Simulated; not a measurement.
# H_i in AlP: formation energy and charge states

An H interstitial, placed behind a P atom, on its antibonding side (H_i) in AlP (F4̄3m), in a supercell of 54 atoms, by r²SCAN. Formation energies are given with chemical potentials of the pure elements. The solid line is the lowest formation energy, dotted lines continue each charge state, and the slope is the charge.

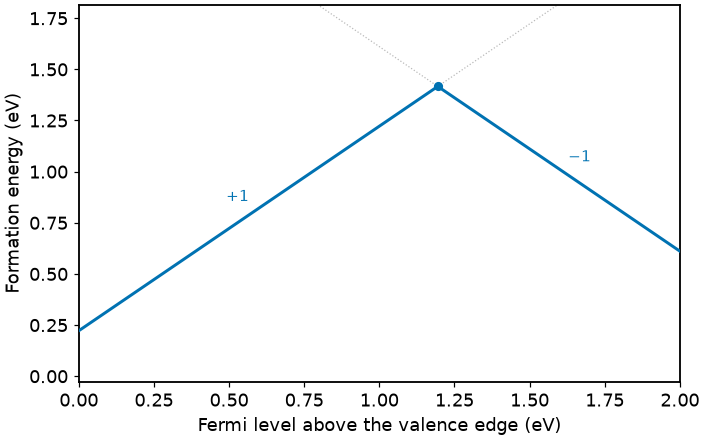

From the valence edge to the conduction edge the lowest charge state goes +1 → −1. The transition level is ε(+1/−1) = 1.19 eV above the valence edge. 0 is never the lowest state: the defect goes from +1 straight to −1, which is called negative-U behaviour.

Charge states from +1 to −1 were run. Only this site was run; in some charge states another one may be lower. Charged states carry corrections for the periodic images and the potential's zero, of up to 0.21 eV. The gap is 2.00 eV in r²SCAN, as a rule still less than the measured one. H is taken from the pure element. If one of its compounds is more stable under these conditions, the defect costs more, by the same amount in every charge state.

Unless a measurement is named, the values are calculated.

Wall times in the study that this comes from, which may hold more runs than are used here, all on 4 threads of Arm Neoverse N1, shared host:

| run | level | formula | atoms | charge | k-mesh | cutoff | runs | wall time |
| --- | --- | --- | --- | --- | --- | --- | --- | --- |
| SCF | r2SCAN | AlP | 2 | 0 | 9×9×9 | 500 eV | 1 | 1.9 s |
| SCF | r2SCAN | AlP | 54 | 0 | 1×1×1 | 500 eV | 1 | 15 s |
| relaxation of atoms | r2SCAN | Al27P27H | 55 | -1 | 2×2×2 | 500 eV | 1 | 19 min |
| relaxation of atoms | r2SCAN, spin-polarised | Al27P27H | 55 | 0 | 2×2×2 | 500 eV | 1 | 16 min |
| relaxation of atoms | r2SCAN | Al27P27H | 55 | +1 | 2×2×2 | 500 eV | 1 | 15 min |
| relaxation of atoms | r2SCAN | AlP | 2 | 0 | 6×6×6 | 500 eV | 1 | 2.9 s |
| SCF, from a saved state | r2SCAN | Al27P27H | 55 | -1 | 2×2×2 | 500 eV | 1 | 84 s |
| SCF, from a saved state | r2SCAN, spin-polarised | Al27P27H | 55 | 0 | 2×2×2 | 500 eV | 2 | 6 to 6.5 min each |
| SCF and fields at the nuclei, from a saved state | r2SCAN, spin-polarised | Al27P27H | 55 | 0 | 2×2×2 | 500 eV | 1 | 2.7 min |
| SCF, from a saved state | r2SCAN | Al27P27H | 55 | +1 | 2×2×2 | 500 eV | 1 | 86 s |
| SCF and bands | r2SCAN | AlP | 2 | 0 | 6×6×6 | 500 eV | 1 | 4.6 s |
| place-levels (post-processing) | r2SCAN | Al27P27H | 55 | 0 | – | – | 1 | 0.46 s |

Each time is that of one step. Some steps read the files of earlier runs, which need not all be listed here.
